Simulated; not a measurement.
# NS (doublet): wB97M-V, B2PLYP over a scan of the distance N1–S2, 6-31G

Aim: run NS (doublet) with these functionals over a scan of the distance N1–S2, and hold them against the top wave-function level at the same points.

Computed with an electronic-structure code, Gaussian basis. Level: 6-31G, all electrons in the functionals, frozen cores in the correlation of double hybrids and RPA.

The runs, in order: wB97M-V, B2PLYP, at 1.173 Å; 1.321 Å; 1.486 Å; 1.649 Å; 1.831 Å; 2.003 Å; 2.400 Å; 2.698 Å; 3.312 Å; 4.027 Å; 5.166 Å.

35 further runs of the same task are left out: 1 for a mislabelled method, 11 for a known fault of the program, 19 that didn't finish, 4 set aside as unsound or not needed.

## Step 1: The system

The geometry derives from a PBE0/def2-TZVP stationary point (not a proven minimum). One bond is set to the value named and the two fragments are kept rigid.

2 atoms, charge 0, spin multiplicity 2.

Atoms are counted from 1 here; the program's logs count them from 0.

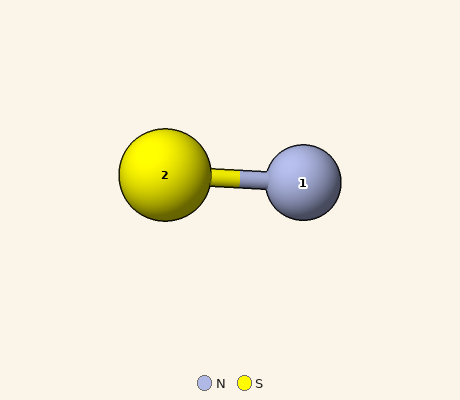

The geometry (nitrogen light blue, sulfur yellow); atoms are numbered from 1 in the order of the file.

No dispersion term is added; wB97M-V holds VV10 nonlocal correlation.

The geometry shown and the zero of energy belong to the point 1.486 Å. The yardstick, FCI, and other wave-function levels (R restricted, U unrestricted, valence and pair active spaces) come from earlier runs.

## Step 2: wB97M-V, 1.173 Å

in.yaml

```yaml
crystal:
  periodic: [false, false, false]
  atoms:
    - {symbol: N, position_ang: [0.000000, 0.000000, 0.000000]}
    - {symbol: S, position_ang: [0.000000, 0.000000, 1.173000]}
basis:
  gaussian: {orbitals: 6-31G}
magnetization: {spin_polarized: true, initial_magnetization: 1}
hamiltonian: {xc: {name: wB97M-V}}
output: {orbitals: {seedname: orbitals}}
```

The run is started by

```bash
$ dft run in.yaml --threads 1 --pin off --events-out ev --progress --plain --max-ram 2393MiB
```

The program printed, cut to the lines that bear on the results:

```text
Functional definition: wB97M-V
  name "wB97M-V"
  cite "Mardirossian & Head-Gordon, J. Chem. Phys. 144, 214110 (2016) doi:10.1063/1.4952647"
  cite "Becke, J. Chem. Phys. 107, 8554 (1997) doi:10.1063/1.475007"
  cite "Vydrov & Van Voorhis, J. Chem. Phys. 133, 244103 (2010) doi:10.1063/1.3521275"
  # Of w^i u^j: cxij and so on, Table III.
[...]
  gx(w, u) = 1 - cx + cx01*u + cx10*w
  gss(w, u) = css00 + css04*u^4 + css10*w + css20*w^2 + css43*w^4*u^3
  gos(w, u) = cos00 + cos10*w + (cos20 + cos21*u)*w^2 + (cos60 + cos61*u)*w^6
[...]
      + integral(e_c_pw_mod_opposite_spin*gos(b97_w_opposite, b97_u_opposite)) + vv10(b, c)
274 factors; integrals over basis functions are off by at most 8.2e-5 eV
86 factors; integrals over basis functions are off by at most 1.8e-6 eV
[...]
mean field -12310.96988900 eV, -452.4197987455 hartree, gradient 1.7e-5 eV, S^2 0.751417; 0 other end points of the search recorded, 0 dependent functions left out
reference -12310.96991053 eV, -452.4197995367 hartree; 12, 11 occupied and 10, 11 virtual orbitals, 274 factors
Total energy: -12310.96991053 eV, -452.4197995367 hartree
```

Wall time 0.78 s (1 thread of AMD EPYC 9R45, shared host).

From the report: ⟨S²⟩ of the determinant 0.751 (pure doublet: 0.75).

## Step 3: wB97M-V, 1.321 Å

in.yaml

```yaml
crystal:
  periodic: [false, false, false]
  atoms:
    - {symbol: N, position_ang: [0.000000, 0.000000, 0.000000]}
    - {symbol: S, position_ang: [0.000000, 0.000000, 1.321000]}
basis:
  gaussian: {orbitals: 6-31G}
magnetization: {spin_polarized: true, initial_magnetization: 1}
hamiltonian: {xc: {name: wB97M-V}}
output: {forces: true, orbitals: {seedname: orbitals}}
```

The command is unchanged.

The program printed, cut to the lines that bear on the results:

```text
Functional definition: wB97M-V
  name "wB97M-V"
  cite "Mardirossian & Head-Gordon, J. Chem. Phys. 144, 214110 (2016) doi:10.1063/1.4952647"
  cite "Becke, J. Chem. Phys. 107, 8554 (1997) doi:10.1063/1.475007"
  cite "Vydrov & Van Voorhis, J. Chem. Phys. 133, 244103 (2010) doi:10.1063/1.3521275"
  # Of w^i u^j: cxij and so on, Table III.
[...]
  gx(w, u) = 1 - cx + cx01*u + cx10*w
  gss(w, u) = css00 + css04*u^4 + css10*w + css20*w^2 + css43*w^4*u^3
  gos(w, u) = cos00 + cos10*w + (cos20 + cos21*u)*w^2 + (cos60 + cos61*u)*w^6
[...]
      + integral(e_c_pw_mod_opposite_spin*gos(b97_w_opposite, b97_u_opposite)) + vv10(b, c)
274 factors; integrals over basis functions are off by at most 1.1e-4 eV
86 factors; integrals over basis functions are off by at most 2.1e-6 eV
[...]
mean field -12317.12494534 eV, -452.6459928941 hartree, gradient 3.8e-5 eV, S^2 0.752407; 0 other end points of the search recorded, 0 dependent functions left out
[...]
reference -12317.12496715 eV, -452.6459936955 hartree; 12, 11 occupied and 10, 11 virtual orbitals, 274 factors
Total energy: -12317.12496715 eV, -452.6459936955 hartree
Atom 0 at     0.000000     0.000000     0.000000 Å, force     0.000000    -0.000000   -25.180614 eV/Å
Atom 1 at     0.000000     0.000000     1.321000 Å, force     0.000000    -0.000000    25.180614 eV/Å
Dipole moment:    -0.000000    -0.000000     0.398037 e Å
```

Run time: 0.99 s. Hardware: 1 thread of AMD EPYC 9R45, shared host.

From the report: ⟨S²⟩ of the determinant 0.752 (pure doublet: 0.75).

## Step 4: wB97M-V, 1.486 Å

in.yaml

```yaml
crystal:
  periodic: [false, false, false]
  atoms:
    - {symbol: N, position_ang: [0.000000, 0.000000, 0.000000]}
    - {symbol: S, position_ang: [0.000000, 0.000000, 1.485600]}
basis:
  gaussian: {orbitals: 6-31G}
magnetization: {spin_polarized: true, initial_magnetization: 1}
hamiltonian: {xc: {name: wB97M-V}}
output: {orbitals: {seedname: orbitals}}
```

The command is unchanged.

The program printed, cut to the lines that bear on the results:

```text
Functional definition: wB97M-V
  name "wB97M-V"
  cite "Mardirossian & Head-Gordon, J. Chem. Phys. 144, 214110 (2016) doi:10.1063/1.4952647"
  cite "Becke, J. Chem. Phys. 107, 8554 (1997) doi:10.1063/1.475007"
  cite "Vydrov & Van Voorhis, J. Chem. Phys. 133, 244103 (2010) doi:10.1063/1.3521275"
  # Of w^i u^j: cxij and so on, Table III.
[...]
  gx(w, u) = 1 - cx + cx01*u + cx10*w
  gss(w, u) = css00 + css04*u^4 + css10*w + css20*w^2 + css43*w^4*u^3
  gos(w, u) = cos00 + cos10*w + (cos20 + cos21*u)*w^2 + (cos60 + cos61*u)*w^6
[...]
      + integral(e_c_pw_mod_opposite_spin*gos(b97_w_opposite, b97_u_opposite)) + vv10(b, c)
272 factors; integrals over basis functions are off by at most 1.4e-4 eV
86 factors; integrals over basis functions are off by at most 2.5e-6 eV
[...]
mean field -12319.47534564 eV, -452.7323685120 hartree, gradient 6.0e-6 eV, S^2 0.756613; 0 other end points of the search recorded, 0 dependent functions left out
reference -12319.47536756 eV, -452.7323693175 hartree; 12, 11 occupied and 10, 11 virtual orbitals, 272 factors
Total energy: -12319.47536756 eV, -452.7323693175 hartree
```

Wall time 0.78 s (1 thread of AMD EPYC 9R45, shared host).

From the report: ⟨S²⟩ of the determinant 0.757 (pure doublet: 0.75).

## Step 5: wB97M-V, 1.649 Å

in.yaml

```yaml
crystal:
  periodic: [false, false, false]
  atoms:
    - {symbol: N, position_ang: [0.000000, 0.000000, 0.000000]}
    - {symbol: S, position_ang: [0.000000, 0.000000, 1.649000]}
basis:
  gaussian: {orbitals: 6-31G}
magnetization: {spin_polarized: true, initial_magnetization: 1}
hamiltonian: {xc: {name: wB97M-V}}
output: {forces: true, orbitals: {seedname: orbitals}}
```

The command is unchanged.

The program printed, cut to the lines that bear on the results:

```text
Functional definition: wB97M-V
  name "wB97M-V"
  cite "Mardirossian & Head-Gordon, J. Chem. Phys. 144, 214110 (2016) doi:10.1063/1.4952647"
  cite "Becke, J. Chem. Phys. 107, 8554 (1997) doi:10.1063/1.475007"
  cite "Vydrov & Van Voorhis, J. Chem. Phys. 133, 244103 (2010) doi:10.1063/1.3521275"
  # Of w^i u^j: cxij and so on, Table III.
[...]
  gx(w, u) = 1 - cx + cx01*u + cx10*w
  gss(w, u) = css00 + css04*u^4 + css10*w + css20*w^2 + css43*w^4*u^3
  gos(w, u) = cos00 + cos10*w + (cos20 + cos21*u)*w^2 + (cos60 + cos61*u)*w^6
[...]
      + integral(e_c_pw_mod_opposite_spin*gos(b97_w_opposite, b97_u_opposite)) + vv10(b, c)
274 factors; integrals over basis functions are off by at most 1.7e-4 eV
86 factors; integrals over basis functions are off by at most 2.7e-6 eV
[...]
mean field -12319.67973963 eV, -452.7398798526 hartree, gradient 1.0e-5 eV, S^2 0.795905; 2 other end points of the search recorded, 0 dependent functions left out
[...]
reference -12319.67976175 eV, -452.7398806653 hartree; 12, 11 occupied and 10, 11 virtual orbitals, 274 factors
Total energy: -12319.67976175 eV, -452.7398806653 hartree
Atom 0 at     0.000000     0.000000     0.000000 Å, force     0.000000     0.000000     2.226926 eV/Å
Atom 1 at     0.000000     0.000000     1.649000 Å, force    -0.000000     0.000000    -2.226926 eV/Å
Dipole moment:    -0.000000     0.000000     0.270940 e Å
```

Run time: 1.1 s. Hardware: 1 thread of AMD EPYC 9R45, shared host.

From the report: ⟨S²⟩ of the determinant 0.796 (pure doublet: 0.75).

From 1.486 Å: -19.7 kJ/mol.

## Step 6: wB97M-V, 1.831 Å

in.yaml

```yaml
crystal:
  periodic: [false, false, false]
  atoms:
    - {symbol: N, position_ang: [0.000000, 0.000000, 0.000000]}
    - {symbol: S, position_ang: [0.000000, 0.000000, 1.831000]}
basis:
  gaussian: {orbitals: 6-31G}
magnetization: {spin_polarized: true, initial_magnetization: 1}
hamiltonian: {xc: {name: wB97M-V}}
output: {orbitals: {seedname: orbitals}}
```

Launched as before.

The program printed, cut to the lines that bear on the results:

```text
Functional definition: wB97M-V
  name "wB97M-V"
  cite "Mardirossian & Head-Gordon, J. Chem. Phys. 144, 214110 (2016) doi:10.1063/1.4952647"
  cite "Becke, J. Chem. Phys. 107, 8554 (1997) doi:10.1063/1.475007"
  cite "Vydrov & Van Voorhis, J. Chem. Phys. 133, 244103 (2010) doi:10.1063/1.3521275"
  # Of w^i u^j: cxij and so on, Table III.
[...]
  gx(w, u) = 1 - cx + cx01*u + cx10*w
  gss(w, u) = css00 + css04*u^4 + css10*w + css20*w^2 + css43*w^4*u^3
  gos(w, u) = cos00 + cos10*w + (cos20 + cos21*u)*w^2 + (cos60 + cos61*u)*w^6
[...]
      + integral(e_c_pw_mod_opposite_spin*gos(b97_w_opposite, b97_u_opposite)) + vv10(b, c)
272 factors; integrals over basis functions are off by at most 1.8e-4 eV
86 factors; integrals over basis functions are off by at most 2.9e-6 eV
[...]
mean field -12319.03061480 eV, -452.7160249551 hartree, gradient 3.6e-5 eV, S^2 1.200998; 0 other end points of the search recorded, 0 dependent functions left out
reference -12319.03063729 eV, -452.7160257815 hartree; 12, 11 occupied and 10, 11 virtual orbitals, 272 factors
Total energy: -12319.03063729 eV, -452.7160257815 hartree
```

Run time: 0.87 s. Hardware: 1 thread of AMD EPYC 9R45, shared host.

From the report: ⟨S²⟩ of the determinant 1.201 (pure doublet: 0.75).

From 1.486 Å: +42.9 kJ/mol.

## Step 7: wB97M-V, 2.003 Å

Changes to in.yaml since step 6:

```diff
@@ -4,3 +4,3 @@
     - {symbol: N, position_ang: [0.000000, 0.000000, 0.000000]}
-    - {symbol: S, position_ang: [0.000000, 0.000000, 1.831000]}
+    - {symbol: S, position_ang: [0.000000, 0.000000, 2.003000]}
 basis:
```

The command is unchanged.

The program printed, cut to the lines that bear on the results:

```text
Functional definition: wB97M-V
  name "wB97M-V"
  cite "Mardirossian & Head-Gordon, J. Chem. Phys. 144, 214110 (2016) doi:10.1063/1.4952647"
  cite "Becke, J. Chem. Phys. 107, 8554 (1997) doi:10.1063/1.475007"
  cite "Vydrov & Van Voorhis, J. Chem. Phys. 133, 244103 (2010) doi:10.1063/1.3521275"
  # Of w^i u^j: cxij and so on, Table III.
[...]
  gx(w, u) = 1 - cx + cx01*u + cx10*w
  gss(w, u) = css00 + css04*u^4 + css10*w + css20*w^2 + css43*w^4*u^3
  gos(w, u) = cos00 + cos10*w + (cos20 + cos21*u)*w^2 + (cos60 + cos61*u)*w^6
[...]
      + integral(e_c_pw_mod_opposite_spin*gos(b97_w_opposite, b97_u_opposite)) + vv10(b, c)
272 factors; integrals over basis functions are off by at most 1.8e-4 eV
86 factors; integrals over basis functions are off by at most 3.1e-6 eV
[...]
mean field -12318.37536746 eV, -452.6919450595 hartree, gradient 1.0e-5 eV, S^2 1.561572; 1 other end points of the search recorded, 0 dependent functions left out
reference -12318.37539030 eV, -452.6919458987 hartree; 12, 11 occupied and 10, 11 virtual orbitals, 272 factors
Total energy: -12318.37539030 eV, -452.6919458987 hartree
```

Wall time 1.2 s (1 thread of AMD EPYC 9R45, shared host).

From the report: ⟨S²⟩ of the determinant 1.562 (pure doublet: 0.75). The determinant is far from a pure spin state, so its energy mixes those of several spin states (harmless only where they are near-degenerate, as at dissociation).

From 1.486 Å: +106.1 kJ/mol.

## Step 8: wB97M-V, 2.400 Å

in.yaml

```yaml
crystal:
  periodic: [false, false, false]
  atoms:
    - {symbol: N, position_ang: [0.000000, 0.000000, 0.000000]}
    - {symbol: S, position_ang: [0.000000, 0.000000, 2.400000]}
basis:
  gaussian: {orbitals: 6-31G}
magnetization: {spin_polarized: true, initial_magnetization: 1}
hamiltonian: {xc: {name: wB97M-V}}
output: {forces: true, orbitals: {seedname: orbitals}}
```

Launched as before.

The program printed, cut to the lines that bear on the results:

```text
Functional definition: wB97M-V
  name "wB97M-V"
  cite "Mardirossian & Head-Gordon, J. Chem. Phys. 144, 214110 (2016) doi:10.1063/1.4952647"
  cite "Becke, J. Chem. Phys. 107, 8554 (1997) doi:10.1063/1.475007"
  cite "Vydrov & Van Voorhis, J. Chem. Phys. 133, 244103 (2010) doi:10.1063/1.3521275"
  # Of w^i u^j: cxij and so on, Table III.
[...]
  gx(w, u) = 1 - cx + cx01*u + cx10*w
  gss(w, u) = css00 + css04*u^4 + css10*w + css20*w^2 + css43*w^4*u^3
  gos(w, u) = cos00 + cos10*w + (cos20 + cos21*u)*w^2 + (cos60 + cos61*u)*w^6
[...]
      + integral(e_c_pw_mod_opposite_spin*gos(b97_w_opposite, b97_u_opposite)) + vv10(b, c)
272 factors; integrals over basis functions are off by at most 1.9e-4 eV
86 factors; integrals over basis functions are off by at most 3.8e-6 eV
[...]
mean field -12317.37707096 eV, -452.6552583399 hartree, gradient 1.9e-5 eV, S^2 2.242424; 2 other end points of the search recorded, 0 dependent functions left out
[...]
reference -12317.37709386 eV, -452.6552591812 hartree; 12, 11 occupied and 10, 11 virtual orbitals, 272 factors
Total energy: -12317.37709386 eV, -452.6552591812 hartree
Atom 0 at     0.000000     0.000000     0.000000 Å, force     0.000000     0.000000     1.459463 eV/Å
Atom 1 at     0.000000     0.000000     2.400000 Å, force     0.000000    -0.000000    -1.459463 eV/Å
Dipole moment:    -0.000000    -0.000000    -0.018609 e Å
```

It took 1.4 s on 1 thread of AMD EPYC 9R45, shared host.

From the report: ⟨S²⟩ of the determinant 2.242 (pure doublet: 0.75). The determinant is far from a pure spin state, so its energy mixes those of several spin states (harmless only where they are near-degenerate, as at dissociation).

From 1.486 Å: +202.5 kJ/mol.

## Step 9: wB97M-V, 2.698 Å

Changes to in.yaml since step 8:

```diff
@@ -4,3 +4,3 @@
     - {symbol: N, position_ang: [0.000000, 0.000000, 0.000000]}
-    - {symbol: S, position_ang: [0.000000, 0.000000, 2.400000]}
+    - {symbol: S, position_ang: [0.000000, 0.000000, 2.698000]}
 basis:
```

The command is unchanged.

The program printed, cut to the lines that bear on the results:

```text
Functional definition: wB97M-V
  name "wB97M-V"
  cite "Mardirossian & Head-Gordon, J. Chem. Phys. 144, 214110 (2016) doi:10.1063/1.4952647"
  cite "Becke, J. Chem. Phys. 107, 8554 (1997) doi:10.1063/1.475007"
  cite "Vydrov & Van Voorhis, J. Chem. Phys. 133, 244103 (2010) doi:10.1063/1.3521275"
  # Of w^i u^j: cxij and so on, Table III.
[...]
  gx(w, u) = 1 - cx + cx01*u + cx10*w
  gss(w, u) = css00 + css04*u^4 + css10*w + css20*w^2 + css43*w^4*u^3
  gos(w, u) = cos00 + cos10*w + (cos20 + cos21*u)*w^2 + (cos60 + cos61*u)*w^6
[...]
      + integral(e_c_pw_mod_opposite_spin*gos(b97_w_opposite, b97_u_opposite)) + vv10(b, c)
272 factors; integrals over basis functions are off by at most 1.9e-4 eV
86 factors; integrals over basis functions are off by at most 4.2e-6 eV
[...]
mean field -12317.08448264 eV, -452.6445059174 hartree, gradient 1.9e-5 eV, S^2 2.537458; 2 other end points of the search recorded, 0 dependent functions left out
[...]
reference -12317.08450551 eV, -452.6445067579 hartree; 12, 11 occupied and 10, 11 virtual orbitals, 272 factors
Total energy: -12317.08450551 eV, -452.6445067579 hartree
Atom 0 at     0.000000     0.000000     0.000000 Å, force     0.000000    -0.000000     0.635185 eV/Å
Atom 1 at     0.000000     0.000000     2.698000 Å, force    -0.000000     0.000000    -0.635185 eV/Å
Dipole moment:    -0.000000    -0.000000    -0.036359 e Å
```

It took 1.5 s on 1 thread of AMD EPYC 9R45, shared host.

From the report: ⟨S²⟩ of the determinant 2.537 (pure doublet: 0.75). The determinant is far from a pure spin state, so its energy mixes those of several spin states (harmless only where they are near-degenerate, as at dissociation).

From 1.486 Å: +230.7 kJ/mol.

## Step 10: wB97M-V, 3.312 Å

in.yaml

```yaml
crystal:
  periodic: [false, false, false]
  atoms:
    - {symbol: N, position_ang: [0.000000, 0.000000, 0.000000]}
    - {symbol: S, position_ang: [0.000000, 0.000000, 3.312000]}
basis:
  gaussian: {orbitals: 6-31G}
magnetization: {spin_polarized: true, initial_magnetization: 1}
hamiltonian: {xc: {name: wB97M-V}}
output: {orbitals: {seedname: orbitals}}
```

The command is unchanged.

The program printed, cut to the lines that bear on the results:

```text
Functional definition: wB97M-V
  name "wB97M-V"
  cite "Mardirossian & Head-Gordon, J. Chem. Phys. 144, 214110 (2016) doi:10.1063/1.4952647"
  cite "Becke, J. Chem. Phys. 107, 8554 (1997) doi:10.1063/1.475007"
  cite "Vydrov & Van Voorhis, J. Chem. Phys. 133, 244103 (2010) doi:10.1063/1.3521275"
  # Of w^i u^j: cxij and so on, Table III.
[...]
  gx(w, u) = 1 - cx + cx01*u + cx10*w
  gss(w, u) = css00 + css04*u^4 + css10*w + css20*w^2 + css43*w^4*u^3
  gos(w, u) = cos00 + cos10*w + (cos20 + cos21*u)*w^2 + (cos60 + cos61*u)*w^6
[...]
      + integral(e_c_pw_mod_opposite_spin*gos(b97_w_opposite, b97_u_opposite)) + vv10(b, c)
272 factors; integrals over basis functions are off by at most 2.0e-4 eV
86 factors; integrals over basis functions are off by at most 3.3e-6 eV
[...]
mean field -12316.87472765 eV, -452.6367975635 hartree, gradient 5.7e-6 eV, S^2 2.718357; 2 other end points of the search recorded, 0 dependent functions left out
reference -12316.87475160 eV, -452.6367984438 hartree; 12, 11 occupied and 10, 11 virtual orbitals, 272 factors
Total energy: -12316.87475160 eV, -452.6367984438 hartree
```

Wall time 1.8 s (1 thread of AMD EPYC 9R45, shared host).

From the report: ⟨S²⟩ of the determinant 2.718 (pure doublet: 0.75). The determinant is far from a pure spin state, so its energy mixes those of several spin states (harmless only where they are near-degenerate, as at dissociation).

From 1.486 Å: +250.9 kJ/mol.

## Step 11: wB97M-V, 4.027 Å

Changes to in.yaml since step 10:

```diff
@@ -4,3 +4,3 @@
     - {symbol: N, position_ang: [0.000000, 0.000000, 0.000000]}
-    - {symbol: S, position_ang: [0.000000, 0.000000, 3.312000]}
+    - {symbol: S, position_ang: [0.000000, 0.000000, 4.027000]}
 basis:
```

Launched as before.

The program printed, cut to the lines that bear on the results:

```text
Functional definition: wB97M-V
  name "wB97M-V"
  cite "Mardirossian & Head-Gordon, J. Chem. Phys. 144, 214110 (2016) doi:10.1063/1.4952647"
  cite "Becke, J. Chem. Phys. 107, 8554 (1997) doi:10.1063/1.475007"
  cite "Vydrov & Van Voorhis, J. Chem. Phys. 133, 244103 (2010) doi:10.1063/1.3521275"
  # Of w^i u^j: cxij and so on, Table III.
[...]
  gx(w, u) = 1 - cx + cx01*u + cx10*w
  gss(w, u) = css00 + css04*u^4 + css10*w + css20*w^2 + css43*w^4*u^3
  gos(w, u) = cos00 + cos10*w + (cos20 + cos21*u)*w^2 + (cos60 + cos61*u)*w^6
[...]
      + integral(e_c_pw_mod_opposite_spin*gos(b97_w_opposite, b97_u_opposite)) + vv10(b, c)
272 factors; integrals over basis functions are off by at most 3.5e-4 eV
86 factors; integrals over basis functions are off by at most 3.5e-6 eV
[...]
mean field -12316.80857238 eV, -452.6343664024 hartree, gradient 1.2e-6 eV, S^2 2.749117; 2 other end points of the search recorded, 0 dependent functions left out
reference -12316.80859790 eV, -452.6343673401 hartree; 12, 11 occupied and 10, 11 virtual orbitals, 272 factors
Total energy: -12316.80859790 eV, -452.6343673401 hartree
```

It took 5.5 s on 1 thread of AMD EPYC 9R45, shared host.

From the report: ⟨S²⟩ of the determinant 2.749 (pure doublet: 0.75). The determinant is far from a pure spin state, so its energy mixes those of several spin states (harmless only where they are near-degenerate, as at dissociation).

From 1.486 Å: +257.3 kJ/mol.

## Step 12: wB97M-V, 5.166 Å

in.yaml

```yaml
crystal:
  periodic: [false, false, false]
  atoms:
    - {symbol: N, position_ang: [0.000000, 0.000000, 0.000000]}
    - {symbol: S, position_ang: [0.000000, 0.000000, 5.166000]}
basis:
  gaussian: {orbitals: 6-31G}
magnetization: {spin_polarized: true, initial_magnetization: 1}
hamiltonian: {xc: {name: wB97M-V}}
output: {forces: true, orbitals: {seedname: orbitals}}
```

The command is unchanged.

The program printed, cut to the lines that bear on the results:

```text
Functional definition: wB97M-V
  name "wB97M-V"
  cite "Mardirossian & Head-Gordon, J. Chem. Phys. 144, 214110 (2016) doi:10.1063/1.4952647"
  cite "Becke, J. Chem. Phys. 107, 8554 (1997) doi:10.1063/1.475007"
  cite "Vydrov & Van Voorhis, J. Chem. Phys. 133, 244103 (2010) doi:10.1063/1.3521275"
  # Of w^i u^j: cxij and so on, Table III.
[...]
  gx(w, u) = 1 - cx + cx01*u + cx10*w
  gss(w, u) = css00 + css04*u^4 + css10*w + css20*w^2 + css43*w^4*u^3
  gos(w, u) = cos00 + cos10*w + (cos20 + cos21*u)*w^2 + (cos60 + cos61*u)*w^6
[...]
      + integral(e_c_pw_mod_opposite_spin*gos(b97_w_opposite, b97_u_opposite)) + vv10(b, c)
272 factors; integrals over basis functions are off by at most 2.1e-4 eV
86 factors; integrals over basis functions are off by at most 3.6e-6 eV
[...]
mean field -12316.78858365 eV, -452.6336318298 hartree, gradient 3.4e-10 eV, S^2 2.752753; 3 other end points of the search recorded, 0 dependent functions left out
[...]
reference -12316.78861065 eV, -452.6336328224 hartree; 12, 11 occupied and 10, 11 virtual orbitals, 272 factors
Total energy: -12316.78861065 eV, -452.6336328224 hartree
Atom 0 at     0.000000     0.000000     0.000000 Å, force    -0.000000    -0.000000     0.004659 eV/Å
Atom 1 at     0.000000     0.000000     5.166000 Å, force    -0.000000     0.000000    -0.004659 eV/Å
Dipole moment:    -0.000000    -0.000000     0.001452 e Å
```

It took 37 s on 1 thread of AMD EPYC 9R45, shared host.

From the report: ⟨S²⟩ of the determinant 2.753 (pure doublet: 0.75). The determinant is far from a pure spin state, so its energy mixes those of several spin states (harmless only where they are near-degenerate, as at dissociation).

From 1.486 Å: +259.2 kJ/mol.

(Part 1 of 2 ends here.)
